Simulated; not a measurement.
# The antisite Mg_Li in LiMgVO4 (Cmcm) at charge +1

Wanted: the geometry of Mg_Li at charge +1 in LiMgVO4 (Cmcm), and the states that it brings. We take a cell of 56 host atoms with 1 Li taken out and 1 Mg put in.

Method: plane-wave PAW DFT, PBEsol; relaxation and single points of a defect supercell at fixed charge in a uniform background.

## 1. The structure

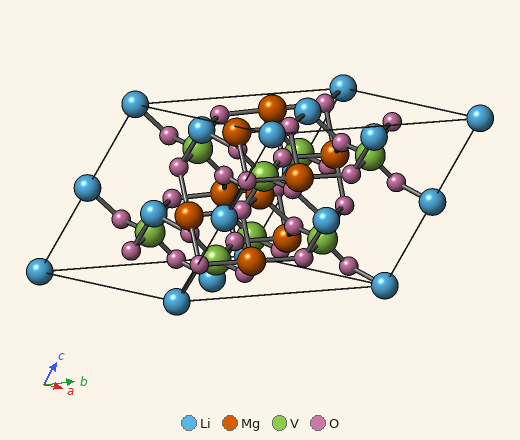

Start, viewed slightly off an axis; lithium blue, magnesium orange, vanadium green, oxygen pink. Bonds to atoms that aren't drawn are left out. Some periodic images of atoms are drawn too.

The cell holds 56 atoms: 7 Li, 9 Mg, 8 V and 32 O. Its edges and angles: a = 10.594 Å, b = 8.385 Å, c = 10.248 Å, α = 68.5°, β = 47.4°, γ = 64.1°. It derives from LiMgVO4 (space group Cmcm). Nearest the centre at fractional (0.544, 0.706, 0.294): Mg7 at 0.00 Å, O25 at 1.93 Å, O55 at 1.93 Å, O52 at 2.08 Å, O31 at 2.08 Å, V23 at 2.64 Å, O51 at 3.08 Å, O29 at 3.08 Å. The cell carries charge +1.

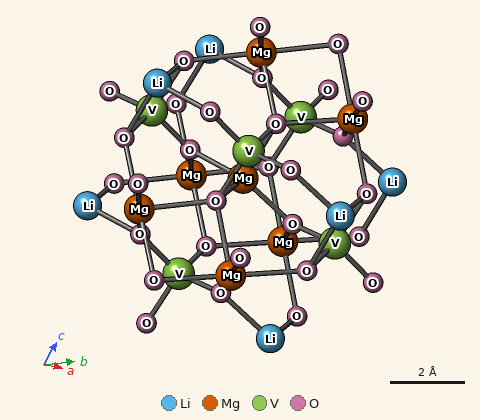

The atoms within 5 Å of the centre.

Screening for the image-charge correction: ε∞ = (3.63, 3.69, 3.60), ε0 = (12.15, 8.58, 7.38), from a response run on this crystal (DFPT, PBEsol) at that run's own cell.

The cell's shortest repeat is 8.4 Å.

## 2. Relaxing the atoms, PBEsol

Random displacements of about 0.05 Å break the site symmetry at the start, so that the relaxation can reach a distorted minimum if there is one. Forces are taken at one point at (¼, ¼, ¼). The cell holds 1 electron fewer than the neutral one, with a uniform background that keeps it neutral on the whole.

Input file qp1.relax/input.yaml:

```yaml
crystal:
  lattice:
    - [0.0, 8.5717248, 6.22503206]
    - [5.61714234, 0.0, 6.22503206]
    - [5.61714234, 8.5717248, 0.0]
  atoms:
    - { symbol: Li, position: [0.4561773, 0.2938227, 0.2061773] }
    - { symbol: Li, position: [0.4561773, 0.2938227, 0.7061773] }
    - { symbol: Li, position: [0.9561773, 0.7938227, 0.2061773] }
    - { symbol: Li, position: [0.9561773, 0.7938227, 0.7061773] }
    - { symbol: Li, position: [0.0438227, 0.2061773, 0.2938227] }
    - { symbol: Li, position: [0.0438227, 0.2061773, 0.7938227] }
    - { symbol: Mg, position: [0.5438227, 0.7061773, 0.2938227] }
    - { symbol: Li, position: [0.5438227, 0.7061773, 0.7938227] }
    - { symbol: Mg, position: [0.0, 0.5, 0.0] }
    - { symbol: Mg, position: [0.0, 0.5, 0.5] }
    - { symbol: Mg, position: [0.5, 0.0, 0.0] }
    - { symbol: Mg, position: [0.5, 0.0, 0.5] }
    - { symbol: Mg, position: [0.25, 0.75, 0.25] }
    - { symbol: Mg, position: [0.25, 0.75, 0.75] }
    - { symbol: Mg, position: [0.75, 0.25, 0.25] }
    - { symbol: Mg, position: [0.75, 0.25, 0.75] }
    - { symbol: V, position: [0.30234376, 0.44765624, 0.05234376] }
    - { symbol: V, position: [0.30234376, 0.44765624, 0.55234376] }
    - { symbol: V, position: [0.80234376, 0.94765624, 0.05234376] }
    - { symbol: V, position: [0.80234376, 0.94765624, 0.55234376] }
    - { symbol: V, position: [0.19765624, 0.05234376, 0.44765624] }
    - { symbol: V, position: [0.19765624, 0.05234376, 0.94765624] }
    - { symbol: V, position: [0.69765624, 0.55234376, 0.44765624] }
    - { symbol: V, position: [0.69765624, 0.55234376, 0.94765624] }
    - { symbol: O, position: [0.35567399, 0.61446977, 0.38553023] }
    - { symbol: O, position: [0.35567399, 0.61446977, 0.88553023] }
    - { symbol: O, position: [0.85567399, 0.11446977, 0.38553023] }
    - { symbol: O, position: [0.85567399, 0.11446977, 0.88553023] }
    - { symbol: O, position: [0.25754378, 0.99245622, 0.26235582] }
    - { symbol: O, position: [0.25754378, 0.99245622, 0.76235582] }
    - { symbol: O, position: [0.75754378, 0.49245622, 0.26235582] }
    - { symbol: O, position: [0.75754378, 0.49245622, 0.76235582] }
    - { symbol: O, position: [0.24245622, 0.50754378, 0.23764418] }
    - { symbol: O, position: [0.24245622, 0.50754378, 0.73764418] }
    - { symbol: O, position: [0.74245622, 0.00754378, 0.23764418] }
    - { symbol: O, position: [0.74245622, 0.00754378, 0.73764418] }
    - { symbol: O, position: [0.36446977, 0.10567399, 0.39432601] }
    - { symbol: O, position: [0.36446977, 0.10567399, 0.89432601] }
    - { symbol: O, position: [0.86446977, 0.60567399, 0.39432601] }
    - { symbol: O, position: [0.86446977, 0.60567399, 0.89432601] }
    - { symbol: O, position: [0.14432601, 0.88553023, 0.11446977] }
    - { symbol: O, position: [0.14432601, 0.88553023, 0.61446977] }
    - { symbol: O, position: [0.64432601, 0.38553023, 0.11446977] }
    - { symbol: O, position: [0.64432601, 0.38553023, 0.61446977] }
    - { symbol: O, position: [0.48764418, 0.26235582, 0.49245622] }
    - { symbol: O, position: [0.48764418, 0.26235582, 0.99245622] }
    - { symbol: O, position: [0.98764418, 0.76235582, 0.49245622] }
    - { symbol: O, position: [0.98764418, 0.76235582, 0.99245622] }
    - { symbol: O, position: [0.01235582, 0.23764418, 0.00754378] }
    - { symbol: O, position: [0.01235582, 0.23764418, 0.50754378] }
    - { symbol: O, position: [0.51235582, 0.73764418, 0.00754378] }
    - { symbol: O, position: [0.51235582, 0.73764418, 0.50754378] }
    - { symbol: O, position: [0.13553023, 0.39432601, 0.10567399] }
    - { symbol: O, position: [0.13553023, 0.39432601, 0.60567399] }
    - { symbol: O, position: [0.63553023, 0.89432601, 0.10567399] }
    - { symbol: O, position: [0.63553023, 0.89432601, 0.60567399] }
  host:
    repeats: [1, 1, 1]
    atoms:
      - { symbol: Li, position: [0.4561773, 0.2938227, 0.2061773] }
      - { symbol: Li, position: [0.4561773, 0.2938227, 0.7061773] }
      # ... 54 more atoms of the perfect host
total_charge: 1
basis:
  ecutwfc: 420
  xc_grid: 2
hamiltonian:
  xc: pbesol
kpoints:
  mp_grid: { grid: [1, 1, 1], shift: [0.25, 0.25, 0.25] }
scf:
  occupations: { method: fixed }
  max_iter: 80
output:
  forces: true
  charged_corrections:
    epsilon: [3.63, 3.69, 3.6]
    static_epsilon: [12.15, 8.58, 7.38]
    defect_position: [0.543823, 0.706177, 0.293823]
relax:
  f_tol: 0.02
  max_steps: 80
  random_displacement: { amplitude: 0.05, seed: 9901 }
checkpoint:
  write: "../qp1.relax.run"
  compress: false
  write_wavefunctions: true
  write_every: 100000
```

The run is started by

```
> dft run input.yaml --threads 4 --pin off --max-ram 7536MiB --backend cpu --events-out ev --progress --plain --runs-dir out
```

Numbers of over 12 decimals in the logs are rounded to 6 here.

What it wrote:

```text
[... repeated set-up lines and file paths are left out, and long positions are rounded to six places ...]
Engine: dft, aarch64-unknown-linux-gnu
Pseudopotentials: kind: paw
Pseudopotential: Li, paw, valence charge 3, recommended cutoff 420 eV (normal), Li.paw
Pseudopotential: Mg, paw, valence charge 10, recommended cutoff 420 eV (normal), Mg.paw
Pseudopotential: V, paw, valence charge 13, recommended cutoff 420 eV (normal), V.paw
Pseudopotential: O, paw, valence charge 6, recommended cutoff 420 eV (normal), O.paw
Functional definition: PBEsol
  exchange = pbesol_x
  correlation = pbesol_c
Crystal: 56 atoms, lattice volume = 599.453 Å³
Basis set: ecut = 420 eV, 11639 PW (Γ), exchange–correlation on 144×120×144 points (8 copies of the dense FFT grid, shifted against one another)
Bands: 259, of which v1, the nominal top of the filled ones, is band 203 counted from 1 (202 counted from 0)
Symmetry: 1 space group operations
k-points: 1
Non-local potential: Li, projectors of the file, l = 0: 3, l = 1: 2, l = 2: 1
Non-local potential: Mg, projectors of the file, l = 0: 3, l = 1: 2, l = 2: 1
Non-local potential: V, projectors of the file, l = 0: 3, l = 1: 2, l = 2: 3, l = 3: 1
Non-local potential: O, projectors of the file, l = 0: 2, l = 1: 2, l = 2: 1
PAW form: soft (Blöchl's): semilocal exchange-correlation on the pseudo side does not see the compensation charge
PAW frozen core: Mg, regenerated for the run's functional, and the local potential with it (the file was generated under x = pbe(κ = 0.804, μ = 0.219515), c = pbe(β = 0.066725))
PAW frozen core: V, regenerated for the run's functional, and the local potential with it (the file was generated under x = pbe(κ = 0.804, μ = 0.219515), c = pbe(β = 0.066725))
PAW frozen core: O, regenerated for the run's functional, and the local potential with it (the file was generated under x = pbe(κ = 0.804, μ = 0.219515), c = pbe(β = 0.066725))
PAW one-centre angular grid: Li, 110 points (default); XC on 64 Gauss nodes
PAW one-centre angular grid: Mg, 110 points (default); XC on 64 Gauss nodes
PAW one-centre angular grid: V, 590 points (default); XC on 64 Gauss nodes
PAW one-centre angular grid: O, 110 points (default); XC on 64 Gauss nodes
Initial density: superposition of atomic densities (neutral atoms scaled as one to the charged cell's electrons: chi_scale 0, normalization atom), corrected by the library's trained network
Initial wavefunctions: pseudopotential atomic-orbital guess
Functional: x = pbesol(κ = 0.804, μ = 0.123457), c = pbesol(β = 0.046)
SCF iter   1: F=—  HF=-59727.431534 eV  |F-HF|=—  |Δ(HF+E_count)|=         —  Δρ=1.52e-2  dr2=1.44e0  ethr=1.77e-3  ⟨swp⟩=5.0  Hψ=685  notcnv=0  defer=49
preconditioner: auto → Resta (q_TF=auto, 2.557 Å⁻¹)  ε∞=5.4  [insulator: Δε(μ)=3.078 eV  Ē_g=11.522 eV  n_scr=174 (ndim 8)  ℏωp=24.3 eV  f_vac=0.015  ε∞_Penn≈5.4]
SCF iter   2: F=—  HF=-59727.360656 eV  |F-HF|=—  |Δ(HF+E_count)|=   7.09e-2  Δρ=1.38e-2  dr2=1.27e0  ethr=3.55e-4  ⟨swp⟩=2.0  Hψ=378  notcnv=0  defer=50
SCF iter   3: F=—  HF=-59727.194145 eV  |F-HF|=—  |Δ(HF+E_count)|=   1.67e-1  Δρ=2.36e-3  dr2=3.90e-2  ethr=3.13e-4  ⟨swp⟩=2.0  Hψ=312  notcnv=0  defer=53
SCF iter   4: F=—  HF=-59727.183462 eV  |F-HF|=—  |Δ(HF+E_count)|=   1.07e-2  Δρ=9.55e-4  dr2=7.37e-3  ethr=9.60e-6  ⟨swp⟩=2.0  Hψ=355  notcnv=0  defer=54
SCF iter   5: F=—  HF=-59727.183743 eV  |F-HF|=—  |Δ(HF+E_count)|=   2.82e-4  Δρ=1.18e-3  dr2=9.75e-3  ethr=1.82e-6  ⟨swp⟩=3.0  Hψ=414  notcnv=0  defer=54
SCF iter   6: F=—  HF=-59727.182358 eV  |F-HF|=—  |Δ(HF+E_count)|=   1.39e-3  Δρ=3.35e-4  dr2=7.88e-4  ethr=1.82e-6  ⟨swp⟩=2.0  Hψ=364  notcnv=0  defer=54
SCF iter   7: F=—  HF=-59727.182242 eV  |F-HF|=—  |Δ(HF+E_count)|=   1.16e-4  Δρ=1.11e-4  dr2=8.77e-5  ethr=1.94e-7  ⟨swp⟩=2.0  Hψ=307  notcnv=0  defer=54
SCF iter   8: F=—  HF=-59727.182244 eV  |F-HF|=—  |Δ(HF+E_count)|=   2.59e-6  Δρ=1.01e-4  dr2=7.09e-5  ethr=2.16e-8  ⟨swp⟩=2.0  Hψ=306  notcnv=0  defer=54
SCF iter   9: F=—  HF=-59727.182238 eV  |F-HF|=—  |Δ(HF+E_count)|=   6.61e-6  Δρ=5.03e-5  dr2=1.91e-5  ethr=1.75e-8  ⟨swp⟩=2.0  Hψ=355  notcnv=0  defer=54
SCF iter  10: F=-59727.182235 eV  HF=-59727.182235 eV  |F-HF|=2.54e-7  |Δ(HF+E_count)|=   2.16e-6  Δρ=1.22e-5  dr2=1.25e-6  ethr=2.46e-9  ⟨swp⟩=3.0  Hψ=639  notcnv=0
SCF 1 converged in 10 iterations: F = -59727.182235 eV  dr2 = 1.25e-6
  greatest PAW one-centre occupation: 1.000 electrons in one spin orbital (limit 2), on the Mg atom at site 6 (counted from 0), in its partial waves of l = 0
relax step   1: F+E_penalty+E_count = -59727.18223514 eV  Δ(F+E_penalty+E_count) = +0.000e0 eV  max|allowed force component| = 5.138e0 eV/Å  Δτ_max = 0.0000 Å  (10 SCF iters, dr2 threshold 1.00e-5 eV, accepted)
[... the SCF cycles and remarks between the steps are left out from here to the last step ...]
relax step   2: F+E_penalty+E_count = -59728.19186824 eV  Δ(F+E_penalty+E_count) = -1.010e0 eV  max|allowed force component| = 2.218e0 eV/Å  Δτ_max = 0.0649 Å  (7 SCF iters, dr2 threshold 1.00e-4 eV, accepted)
relax step   3: F+E_penalty+E_count = -59728.57231598 eV  Δ(F+E_penalty+E_count) = -3.804e-1 eV  max|allowed force component| = 2.250e-1 eV/Å  Δτ_max = 0.0690 Å  (8 SCF iters, dr2 threshold 1.00e-4 eV, accepted)
relax step   4: F+E_penalty+E_count = -59728.59620625 eV  Δ(F+E_penalty+E_count) = -2.389e-2 eV  max|allowed force component| = 1.061e-1 eV/Å  Δτ_max = 0.0387 Å  (9 SCF iters, dr2 threshold 3.16e-6 eV, accepted)
relax step   5: F+E_penalty+E_count = -59728.60403984 eV  Δ(F+E_penalty+E_count) = -7.834e-3 eV  max|allowed force component| = 1.805e-2 eV/Å  Δτ_max = 0.0183 Å  (8 SCF iters, dr2 threshold 7.04e-7 eV, accepted)
iter 1 solved again at ethr=1.60e-10 eV; its pass at ethr=3.10e-3 eV (dr2=6.50e-7 eV) is discarded
SCF iter   1: F=—  HF=-59728.604025 eV  |F-HF|=—  |Δ(HF+E_count)|=         —  Δρ=8.87e-6  dr2=6.52e-7  ethr=1.60e-10  ⟨swp⟩=1.0  Hψ=607  notcnv=0  defer=49
SCF iter   2: F=—  HF=-59728.604040 eV  |F-HF|=—  |Δ(HF+E_count)|=   1.52e-5  Δρ=5.28e-6  dr2=2.84e-7  ethr=1.60e-10  ⟨swp⟩=2.0  Hψ=412  notcnv=0  defer=49
SCF iter   3: F=—  HF=-59728.604040 eV  |F-HF|=—  |Δ(HF+E_count)|=   1.72e-8  Δρ=3.91e-6  dr2=1.73e-7  ethr=6.99e-11  ⟨swp⟩=2.0  Hψ=306  notcnv=0  defer=49
SCF iter   4: F=—  HF=-59728.604040 eV  |F-HF|=—  |Δ(HF+E_count)|=   3.07e-8  Δρ=5.84e-6  dr2=2.35e-7  ethr=4.26e-11  ⟨swp⟩=2.0  Hψ=360  notcnv=0  defer=49
SCF iter   5: F=-59728.604040 eV  HF=-59728.604040 eV  |F-HF|=6.04e-10  |Δ(HF+E_count)|=   3.44e-8  Δρ=8.58e-7  dr2=2.92e-9  ethr=2.46e-11  ⟨swp⟩=2.0  Hψ=693  notcnv=0
SCF 6 converged in 5 iterations: F = -59728.604040 eV  dr2 = 2.92e-9
relax step   6: F+E_penalty+E_count = -59728.60404012 eV  Δ(F+E_penalty+E_count) = -2.759e-7 eV  max|allowed force component| = 1.807e-2 eV/Å  Δτ_max = 0.0000 Å  (5 SCF iters, accepted)
NSCF: frozen V_eff on 1 k-points
the band table was solved once a step of the walk had ended and its energy, with any forces and stress, was formed, with the checks that follow a solve (1065 applications of the Hamiltonian). They found nothing against the state; [...]
SCF converged after 5 iterations
Free energy (F): -59728.604040 eV
Harris-Foulkes:  -59728.604040 eV  (|F-HF|=6.04e-10)
Internal energy: -59728.604040 eV  (E = F + TS)
E sigma→0 (E₀):  -59728.604040 eV
Fermi energy:    5.383509 eV
--- Per-component energies (eV) ---
  E_band       = -6026.489943
  E_kinetic    = 9138.283624
  E_local      = -37357.543339  (includes V_loc(G=0)·N_el)
  E_nonlocal   = 1778.925118
  E_hartree    = 14082.032820
  E_xc         = -3702.637913
  E_vxc        = -4745.323099  (∫ρ·V_xc dr)
  E_paw        = -16210.542957  (= ΣΔE_a)
  E_vpaw       = -3004.980183  (= ΣTr[D̂ρ^β])
  E_aug_tail   = 0.081132  (compensation charges beyond the density's cutoff)
  E_ewald      = -27460.058933
  E_core_change = 2.856406  (= ΣΔE_core)
  E_smearing   = -0.000000  (= −TS)
  E_closure    = 0.000000  (closes the sum)
  E_deformation_potential = 15.810043  (in the stress; not in F)
  Σ components = -59728.604040   (vs F -59728.604040, Δ=0.00e0)
--- Forces (eV/Å), atoms counted from 1 ---
  atom   1  Li     0.00188706    -0.00394162    -0.00233607
  atom   2  Li    -0.00251780     0.01314094     0.00346713
  [... 4 atoms left out ...]
  atom   7  Mg     0.00159352    -0.01310969    -0.00411120
  [... 10 atoms left out ...]
  atom  18  V     -0.00185981     0.00279904     0.01103754
  atom  19  V      0.00290754     0.00482653    -0.00271557
  [... 3 atoms left out ...]
  atom  23  V      0.00449466     0.01419132     0.00048145
  [... 1 atom left out ...]
  atom  25  O      0.00144025     0.00131370    -0.00976229
  [... 3 atoms left out ...]
  atom  29  O      0.00695364     0.00905788     0.00007910
  [... 1 atom left out ...]
  atom  31  O     -0.01530084    -0.00420773     0.00084632
  [... 19 atoms left out ...]
  atom  51  O     -0.01009116     0.01208367     0.00049911
  atom  52  O      0.00386729    -0.00132019    -0.00053798
  [... 2 atoms left out ...]
  atom  55  O      0.00133228    -0.00070509     0.00841466
  [... 1 atom left out ...]
  max |Σ_I F_I| component: 5.91e-6 eV/Å
--- Charged-cell corrections in eV (Makov–Payne, q = +1.000 e, ε = [12.150, 8.580, 7.380]) ---
  F (periodic)     = -59728.604040  (uncorrected; the corrections below are reported, never added to it)
  E_corr1          = +0.266744  (monopole, q²α_M/2ε̄L, of the cell on which ε is isotropic)
  F Makov-Payne    = -59728.337296  (F + E_corr1; no measured alignment; for a localised charge, not one spread in a band: unchecked)
  no potential alignment in this run, which stands beside a crystal: run the host's input off dft write-host-input, and read the two finished runs by dft place-levels (neither reads a slab, a wire or a sheet, whose cell leaves a vacuum)
--- Band table (eV) ---
  k-point 0: bands = ["-67.2091", "-66.4617", "-66.4601", "-66.4582", [... 251 left out ...] "15.2536", "15.3783", "15.6002", "15.7713"]
--- Relaxed structure (6 steps of the walk, 6 accepted, 0 SCFs on fresh bases) ---
  F+E_penalty+E_count = -59728.60404012 eV   max|allowed force component| = 1.807e-2 eV/Å
  atoms:
    - { symbol: Li, position: [0.456095, 0.293724, 0.204977] }
    - { symbol: Li, position: [0.456106, 0.292636, 0.706866] }
    [... 4 atoms left out ...]
    - { symbol: Mg, position: [0.538028, 0.711376, 0.289590] }
    [... 10 atoms left out ...]
    - { symbol: V, position: [0.299388, 0.443665, 0.555693] }
    - { symbol: V, position: [0.805753, 0.950067, 0.049337] }
    [... 3 atoms left out ...]
    - { symbol: V, position: [0.698334, 0.551135, 0.448685] }
    [... 1 atom left out ...]
    - { symbol: O, position: [0.351159, 0.613074, 0.386338] }
    [... 3 atoms left out ...]
    - { symbol: O, position: [0.262561, 0.986956, 0.263384] }
    [... 1 atom left out ...]
    - { symbol: O, position: [0.750568, 0.498792, 0.261932] }
    [... 19 atoms left out ...]
    - { symbol: O, position: [0.513242, 0.736392, 0.012578] }
    - { symbol: O, position: [0.511527, 0.738151, 0.501457] }
    [... 2 atoms left out ...]
    - { symbol: O, position: [0.636335, 0.898236, 0.101269] }
    [... 1 atom left out ...]
```

Elapsed: 52 s, on 4 threads of Arm Neoverse V1, shared host; peak memory 1.3 GiB; 3.3 min of CPU time.

Relaxation path:

```
step  energy less that of the first step (eV)  largest force component (eV/Å)
   1                                   0.0000                          5.1381
   2                                  -1.0096                          2.2176
   3                                  -1.3901                          0.2250
   4                                  -1.4140                          0.1061
   5                                  -1.4218                          0.0180
   6                                  -1.4218                          0.0181
```

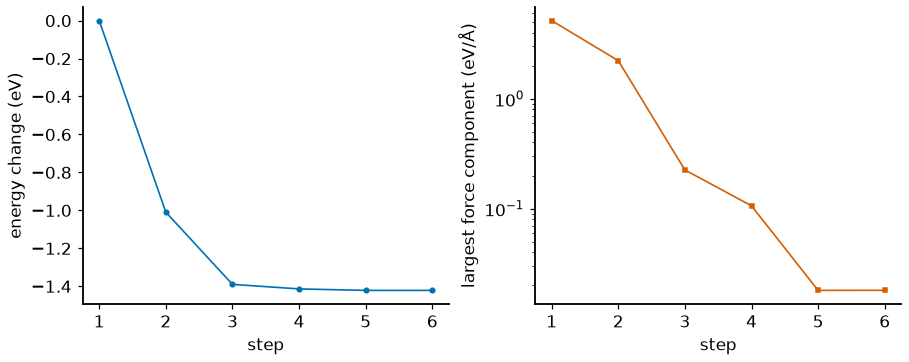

Energy and largest force along the relaxation.

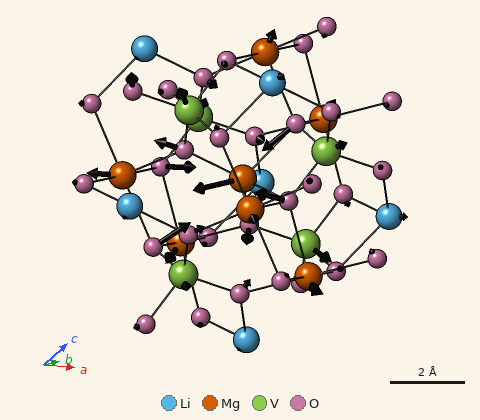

Displacements in the relaxation from the typed sites near the centre, exaggerated, the mean shift taken out; the longest in the cell stands for 0.08 Å.

The atoms that moved most (Å, from the sites as typed, ahead of the random displacement, the mean shift of all atoms taken out):

| atom | dx | dy | dz | length |
| --- | --- | --- | --- | --- |
| Mg7 | 0.008 | -0.079 | -0.001 | 0.079 |
| O31 | 0.036 | -0.056 | -0.001 | 0.067 |
| O29 | -0.023 | 0.059 | 0.000 | 0.063 |
| O51 | 0.024 | 0.058 | 0.001 | 0.063 |
| O52 | -0.029 | -0.052 | 0.001 | 0.060 |
| Li8 | 0.047 | 0.009 | -0.002 | 0.047 |
| O25 | -0.001 | -0.025 | -0.034 | 0.042 |
| V18 | -0.001 | 0.011 | -0.040 | 0.042 |

The largest force component ends at 0.0181 eV/Å, within the tolerance of 0.02 eV/Å. The energy fell by 1.42 eV, counted from the randomly displaced start.

Neighbours of Mg7 at the end:

```csv
atom,distance (Å)
O55,1.936
O25,1.936
O52,2.079
O31,2.081
V23,2.738
O29,2.941
O51,2.949
O42,3.156
O37,3.158
V18,3.161
V19,3.161
O43,3.174
O40,3.176
```

(Continued in part 2 of 2.)

[Logs are printed without paths, hosts, clocks, repeated set-up lines and the standing remarks that a program may print on its own settings, such as how far it seeks lower states.]

[Hosts, paths, dates, database ids (printed as entryN), source tags and the programs' standing remarks are cut or masked in the printed files.]

[A defect's name tells the site on which it was built; relaxed atoms can leave that site.]

[For some hosts the program warned that the k-mesh of the response run may be too coarse for force constants and the static dielectric constant; such warnings are not shown here.]
